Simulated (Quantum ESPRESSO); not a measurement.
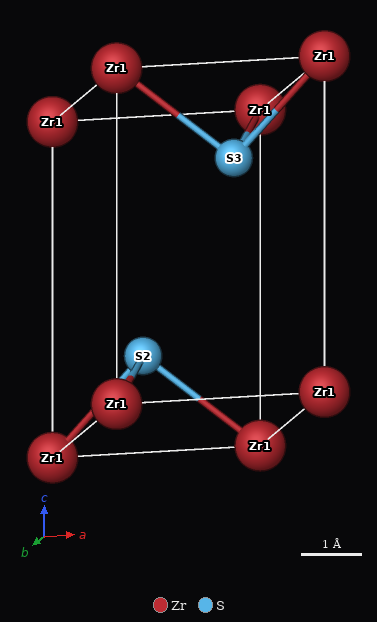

*The structure as given in the input (ball-and-stick view of the cell of the calculation, seen at an oblique angle; atoms are numbered from 1 in the order of the input).*

Near neighbours in the crystal (not all of them lie inside the picture): Zr has 6 S at 2.50 Å; S has 3 Zr at 2.50 Å.

ZrS2: band-structure run (part 1 of 3)

System: ZrS2 (P-3m1, 3 atoms in the cell).
Method: Kohn-Sham DFT of a periodic cell, PBEsol, spin-orbit coupling, PseudoDojo 0.4 FR PBEsol standard (Quantum ESPRESSO 7.5).

The structure derives from a Materials Project entry. The geometry was changed: volume scaled by 0.92.

### Input file
```
&CONTROL
  calculation = 'scf'
  prefix = 'pwscf'
  outdir = './tmp'
  pseudo_dir = './pseudo'
  tprnfor = .true.
  tstress = .true.
  disk_io = 'low'
/
&SYSTEM
  ibrav = 0
  nat = 3
  ntyp = 2
  ecutwfc = 66
  nbnd = 44
  occupations = 'fixed'
  noncolin = .true.
  lspinorb = .true.
  starting_magnetization(1) = 0.0417
  angle1(1) = 0
  angle2(1) = 0
  starting_magnetization(2) = 0
  nosym = .true.
/
&ELECTRONS
  conv_thr = 6d-10
  electron_maxstep = 120
  mixing_beta = 0.3
  mixing_mode = 'local-TF'
/
ATOMIC_SPECIES
Zr    91.2240 Zr.upf
S     32.0600 S.upf
CELL_PARAMETERS angstrom
   3.5901974212    0.0000000000    0.0000000000
  -1.7950987106    3.1092021714    0.0000000000
   0.0000000000    0.0000000000    5.8754839983
ATOMIC_POSITIONS angstrom
Zr     0.0000000000    0.0000000000    0.0000000000
S     -0.0000000002    2.0728014477    1.3978362218
S      1.7950987108    1.0364007237    4.4776477765
K_POINTS automatic
4 4 3 0 0 0
```

### File bands.in
```
&CONTROL
  calculation = 'bands'
  prefix = 'pwscf'
  outdir = './tmp'
  pseudo_dir = './pseudo'
  disk_io = 'low'
  verbosity = 'high'
/
&SYSTEM
  ibrav = 0
  nat = 3
  ntyp = 2
  ecutwfc = 66
  nbnd = 44
  occupations = 'fixed'
  noncolin = .true.
  lspinorb = .true.
  starting_magnetization(1) = 0.0417
  angle1(1) = 0
  angle2(1) = 0
  starting_magnetization(2) = 0
  nosym = .true.
/
&ELECTRONS
  conv_thr = 1d-08
  electron_maxstep = 120
  mixing_beta = 0.3
  mixing_mode = 'local-TF'
  diago_full_acc = .true.
/
ATOMIC_SPECIES
Zr    91.2240 Zr.upf
S     32.0600 S.upf
CELL_PARAMETERS angstrom
   3.5901974212    0.0000000000    0.0000000000
  -1.7950987106    3.1092021714    0.0000000000
   0.0000000000    0.0000000000    5.8754839983
ATOMIC_POSITIONS angstrom
Zr     0.0000000000    0.0000000000    0.0000000000
S     -0.0000000002    2.0728014477    1.3978362218
S      1.7950987108    1.0364007237    4.4776477765
K_POINTS crystal
60
 0.0000000000  0.0000000000  0.0000000000 1
 0.0625000000  0.0000000000  0.0000000000 1
 0.1250000000  0.0000000000  0.0000000000 1
 0.1875000000  0.0000000000  0.0000000000 1
 0.2500000000  0.0000000000  0.0000000000 1
 0.3125000000  0.0000000000  0.0000000000 1
 0.3750000000  0.0000000000  0.0000000000 1
 0.4375000000  0.0000000000  0.0000000000 1
 0.5000000000  0.0000000000  0.0000000000 1
 0.4583333333  0.0833333333  0.0000000000 1
 0.4166666667  0.1666666667  0.0000000000 1
 0.3750000000  0.2500000000  0.0000000000 1
 0.3333333333  0.3333333333  0.0000000000 1
 0.2962962963  0.2962962963  0.0000000000 1
 0.2592592593  0.2592592593  0.0000000000 1
 0.2222222222  0.2222222222  0.0000000000 1
 0.1851851852  0.1851851852  0.0000000000 1
 0.1481481481  0.1481481481  0.0000000000 1
 0.1111111111  0.1111111111  0.0000000000 1
 0.0740740741  0.0740740741  0.0000000000 1
 0.0370370370  0.0370370370  0.0000000000 1
 0.0000000000  0.0000000000  0.0000000000 1
 0.0000000000  0.0000000000  0.1250000000 1
 0.0000000000  0.0000000000  0.2500000000 1
 0.0000000000  0.0000000000  0.3750000000 1
 0.0000000000  0.0000000000  0.5000000000 1
 0.0625000000  0.0000000000  0.5000000000 1
 0.1250000000  0.0000000000  0.5000000000 1
 0.1875000000  0.0000000000  0.5000000000 1
 0.2500000000  0.0000000000  0.5000000000 1
 0.3125000000  0.0000000000  0.5000000000 1
 0.3750000000  0.0000000000  0.5000000000 1
 0.4375000000  0.0000000000  0.5000000000 1
 0.5000000000  0.0000000000  0.5000000000 1
 0.4666666667  0.0666666667  0.5000000000 1
 0.4333333333  0.1333333333  0.5000000000 1
 0.4000000000  0.2000000000  0.5000000000 1
 0.3666666667  0.2666666667  0.5000000000 1
 0.3333333333  0.3333333333  0.5000000000 1
 0.3000000000  0.3000000000  0.5000000000 1
 0.2666666667  0.2666666667  0.5000000000 1
 0.2333333333  0.2333333333  0.5000000000 1
 0.2000000000  0.2000000000  0.5000000000 1
 0.1666666667  0.1666666667  0.5000000000 1
 0.1333333333  0.1333333333  0.5000000000 1
 0.1000000000  0.1000000000  0.5000000000 1
 0.0666666667  0.0666666667  0.5000000000 1
 0.0333333333  0.0333333333  0.5000000000 1
 0.0000000000  0.0000000000  0.5000000000 1
 0.5000000000  0.0000000000  0.5000000000 1
 0.5000000000  0.0000000000  0.4000000000 1
 0.5000000000  0.0000000000  0.3000000000 1
 0.5000000000  0.0000000000  0.2000000000 1
 0.5000000000  0.0000000000  0.1000000000 1
 0.5000000000  0.0000000000  0.0000000000 1
 0.3333333333  0.3333333333  0.0000000000 1
 0.3333333333  0.3333333333  0.1250000000 1
 0.3333333333  0.3333333333  0.2500000000 1
 0.3333333333  0.3333333333  0.3750000000 1
 0.3333333333  0.3333333333  0.5000000000 1
```

Machine: 1 thread of Arm Neoverse N1, 24 GiB of memory available, shared host.

Launched with:
```bash
OMP_NUM_THREADS=1 pw.x -in pw.in > pw.out
OMP_NUM_THREADS=1 pw.x -in bands.in > bands.out
```

### Output
```
This program is part of the open-source Quantum ESPRESSO suite
     for quantum simulation of materials; please cite
         "P. Giannozzi et al., J. Phys.:Condens. Matter 21 395502 (2009);
         "P. Giannozzi et al., J. Phys.:Condens. Matter 29 465901 (2017);
         "P. Giannozzi et al., J. Chem. Phys. 152 154105 (2020);
          URL
     in publications or presentations arising from this work. More details at

     Fixed quantization axis for GGA:     0.000000    0.000000    1.000000

     G-vector sticks info
     --------------------
     sticks:   dense  smooth     PW     G-vecs:    dense   smooth      PW
     Sum         847     847    253                32187    32187    5601

     Using Slab Decomposition

     bravais-lattice index     =            0
     lattice parameter (alat)  =       6.7845  a.u.
     unit-cell volume          =     442.5961 (a.u.)^3
     number of atoms/cell      =            3
     number of atomic types    =            2
     number of electrons       =        24.00
     number of Kohn-Sham states=           44
     kinetic-energy cutoff     =      66.0000  Ry
     charge density cutoff     =     264.0000  Ry
     scf convergence threshold =      6.0E-10
     mixing beta               =       0.3000
     number of iterations used =            8  local-TF  mixing
     Exchange-correlation= PBESOL
                           (   1   4  10   8   0   0   0)
     Noncollinear calculation with spin-orbit

     celldm(1)=   6.784490  celldm(2)=   0.000000  celldm(3)=   0.000000
     celldm(4)=   0.000000  celldm(5)=   0.000000  celldm(6)=   0.000000

     crystal axes: (cart. coord. in units of alat)
               a(1) = (   1.000000   0.000000   0.000000 )
               a(2) = (  -0.500000   0.866025   0.000000 )
               a(3) = (   0.000000   0.000000   1.636535 )

     reciprocal axes: (cart. coord. in units 2 pi/alat)
               b(1) = (  1.000000  0.577350 -0.000000 )
               b(2) = (  0.000000  1.154701  0.000000 )
               b(3) = (  0.000000 -0.000000  0.611047 )

     PseudoPot. # 1 for Zr read from file:
     Zr.upf
     Pseudo is Norm-conserving + core correction, Zval = 12.0
     Generated using ONCVPSP code by D. R. Hamann
     Using radial grid of 1604 points, 10 beta functions with:
                l(1) =   0
                l(2) =   0
                l(3) =   1
                l(4) =   1
                l(5) =   1
                l(6) =   1
                l(7) =   2
                l(8) =   2
                l(9) =   2
               l(10) =   2

     PseudoPot. # 2 for S  read from file:
     S.upf
     Pseudo is Norm-conserving + core correction, Zval =  6.0
     Generated using ONCVPSP code by D. R. Hamann
     Using radial grid of 1146 points, 10 beta functions with:
                l(1) =   0
                l(2) =   0
                l(3) =   1
                l(4) =   1
                l(5) =   1
                l(6) =   1
                l(7) =   2
                l(8) =   2
                l(9) =   2
               l(10) =   2

     atomic species   valence    mass     pseudopotential
     Zr               12.00    91.22400     Zr( 1.00)
     S                 6.00    32.06000     S ( 1.00)

     No symmetry found

   Cartesian axes

     site n.     atom                  positions (alat units)
         1        Zr     tau(   1) = (   0.0000000   0.0000000   0.0000000  )
         2        S      tau(   2) = (  -0.0000000   0.5773503   0.3893480  )
         3        S      tau(   3) = (   0.5000000   0.2886751   1.2471871  )

     number of k points=    48
                       cart. coord. in units 2pi/alat
        k(    1) = (   0.0000000   0.0000000   0.0000000), wk =   0.0208333
        k(    2) = (   0.0000000   0.0000000   0.2036824), wk =   0.0208333
        k(    3) = (   0.0000000   0.0000000  -0.2036824), wk =   0.0208333
        k(    4) = (   0.0000000   0.2886751   0.0000000), wk =   0.0208333
        k(    5) = (   0.0000000   0.2886751   0.2036824), wk =   0.0208333
        k(    6) = (   0.0000000   0.2886751  -0.2036824), wk =   0.0208333
        k(    7) = (   0.0000000  -0.5773503   0.0000000), wk =   0.0208333
        k(    8) = (   0.0000000  -0.5773503   0.2036824), wk =   0.0208333
        k(    9) = (   0.0000000  -0.5773503  -0.2036824), wk =   0.0208333
        k(   10) = (   0.0000000  -0.2886751   0.0000000), wk =   0.0208333
        k(   11) = (   0.0000000  -0.2886751   0.2036824), wk =   0.0208333
        k(   12) = (   0.0000000  -0.2886751  -0.2036824), wk =   0.0208333
        k(   13) = (   0.2500000   0.1443376   0.0000000), wk =   0.0208333
        k(   14) = (   0.2500000   0.1443376   0.2036824), wk =   0.0208333
        k(   15) = (   0.2500000   0.1443376  -0.2036824), wk =   0.0208333
        k(   16) = (   0.2500000   0.4330127   0.0000000), wk =   0.0208333
        k(   17) = (   0.2500000   0.4330127   0.2036824), wk =   0.0208333
        k(   18) = (   0.2500000   0.4330127  -0.2036824), wk =   0.0208333
        k(   19) = (   0.2500000  -0.4330127   0.0000000), wk =   0.0208333
        k(   20) = (   0.2500000  -0.4330127   0.2036824), wk =   0.0208333
        k(   21) = (   0.2500000  -0.4330127  -0.2036824), wk =   0.0208333
        k(   22) = (   0.2500000  -0.1443376   0.0000000), wk =   0.0208333
        k(   23) = (   0.2500000  -0.1443376   0.2036824), wk =   0.0208333
        k(   24) = (   0.2500000  -0.1443376  -0.2036824), wk =   0.0208333
        k(   25) = (  -0.5000000  -0.2886751   0.0000000), wk =   0.0208333
        k(   26) = (  -0.5000000  -0.2886751   0.2036824), wk =   0.0208333
        k(   27) = (  -0.5000000  -0.2886751  -0.2036824), wk =   0.0208333
        k(   28) = (  -0.5000000   0.0000000   0.0000000), wk =   0.0208333
        k(   29) = (  -0.5000000   0.0000000   0.2036824), wk =   0.0208333
        k(   30) = (  -0.5000000   0.0000000  -0.2036824), wk =   0.0208333
        k(   31) = (  -0.5000000  -0.8660254   0.0000000), wk =   0.0208333
        k(   32) = (  -0.5000000  -0.8660254   0.2036824), wk =   0.0208333
        k(   33) = (  -0.5000000  -0.8660254  -0.2036824), wk =   0.0208333
        k(   34) = (  -0.5000000  -0.5773503   0.0000000), wk =   0.0208333
        k(   35) = (  -0.5000000  -0.5773503   0.2036824), wk =   0.0208333
        k(   36) = (  -0.5000000  -0.5773503  -0.2036824), wk =   0.0208333
        k(   37) = (  -0.2500000  -0.1443376   0.0000000), wk =   0.0208333
        k(   38) = (  -0.2500000  -0.1443376   0.2036824), wk =   0.0208333
        k(   39) = (  -0.2500000  -0.1443376  -0.2036824), wk =   0.0208333
        k(   40) = (  -0.2500000   0.1443376   0.0000000), wk =   0.0208333
        k(   41) = (  -0.2500000   0.1443376   0.2036824), wk =   0.0208333
        k(   42) = (  -0.2500000   0.1443376  -0.2036824), wk =   0.0208333
        k(   43) = (  -0.2500000  -0.7216878   0.0000000), wk =   0.0208333
        k(   44) = (  -0.2500000  -0.7216878   0.2036824), wk =   0.0208333
        k(   45) = (  -0.2500000  -0.7216878  -0.2036824), wk =   0.0208333
        k(   46) = (  -0.2500000  -0.4330127   0.0000000), wk =   0.0208333
        k(   47) = (  -0.2500000  -0.4330127   0.2036824), wk =   0.0208333
        k(   48) = (  -0.2500000  -0.4330127  -0.2036824), wk =   0.0208333

     Dense  grid:    32187 G-vectors     FFT dimensions: (  36,  36,  60)

     Generating pointlists ...
     new r_m :   0.2873 (alat units)  1.9489 (a.u.) for type    1
     new r_m :   0.2873 (alat units)  1.9489 (a.u.) for type    2

     Initial potential from superposition of free atoms

     starting charge      23.9978, renormalised to      24.0000

 ==============================================================================
     atom number    1 relative position :    0.0000   0.0000   0.0000
     charge :     8.971170  (integrated on a sphere of radius 0.287)
     magnetization :          0.000000    0.000000    0.364720
     magnetization/charge:    0.000000    0.000000    0.040655
     polar coord.: r, theta, phi [deg] :     0.364720    0.000000  360.000000

 ==============================================================================

 ==============================================================================
     atom number    2 relative position :   -0.0000   0.5774   0.3893
     charge :     4.248753  (integrated on a sphere of radius 0.287)
     magnetization :          0.000000    0.000000    0.011440
     magnetization/charge:    0.000000    0.000000    0.002693
     polar coord.: r, theta, phi [deg] :     0.011440    0.000000  360.000000

 ==============================================================================

 ==============================================================================
     atom number    3 relative position :    0.5000   0.2887   1.2472
     charge :     4.248753  (integrated on a sphere of radius 0.287)
     magnetization :          0.000000    0.000000    0.011440
     magnetization/charge:    0.000000    0.000000    0.002693
     polar coord.: r, theta, phi [deg] :     0.011440    0.000000  360.000000

 ==============================================================================
     Starting wfcs are   36 randomized atomic wfcs +    8 random wfcs

     Self-consistent Calculation

     iteration #  1     ecut=    66.00 Ry     beta= 0.30
     Davidson diagonalization with overlap
     ethr =  1.00E-02,  avg # of iterations =  7.5

     Threshold (ethr) on eigenvalues was too large:
     Diagonalizing with lowered threshold

     Davidson diagonalization with overlap
     ethr =  7.14E-04,  avg # of iterations =  1.6

     total energy              =    -145.62057973 Ry
     estimated scf accuracy    <       0.17645810 Ry

     total magnetization       =     0.00     0.00     0.00 Bohr mag/cell
     absolute magnetization    =     0.08 Bohr mag/cell

     iteration #  2     ecut=    66.00 Ry     beta= 0.30
     Davidson diagonalization with overlap
     ethr =  7.35E-04,  avg # of iterations =  1.0

     negative rho (up, down):  6.327E-06 0.000E+00

     total energy              =    -145.57614522 Ry
     estimated scf accuracy    <       0.09766151 Ry

     total magnetization       =     0.00     0.00     0.00 Bohr mag/cell
     absolute magnetization    =     0.06 Bohr mag/cell

     iteration #  3     ecut=    66.00 Ry     beta= 0.30
     Davidson diagonalization with overlap
     ethr =  4.07E-04,  avg # of iterations =  2.5

     total energy              =    -145.59354408 Ry
     estimated scf accuracy    <       0.00494381 Ry

     total magnetization       =     0.00     0.00    -0.00 Bohr mag/cell
     absolute magnetization    =     0.01 Bohr mag/cell

     iteration #  4     ecut=    66.00 Ry     beta= 0.30
     Davidson diagonalization with overlap
     ethr =  2.06E-05,  avg # of iterations =  7.1

     total energy              =    -145.59364933 Ry
     estimated scf accuracy    <       0.00164985 Ry

     total magnetization       =     0.00     0.00     0.00 Bohr mag/cell
     absolute magnetization    =     0.01 Bohr mag/cell
```

Run time: the PBEsol band structure with spin-orbit coupling behind this (3 atoms in its input) took 21 min on one thread of Arm Neoverse N1. The machine was shared, so the time is rough.
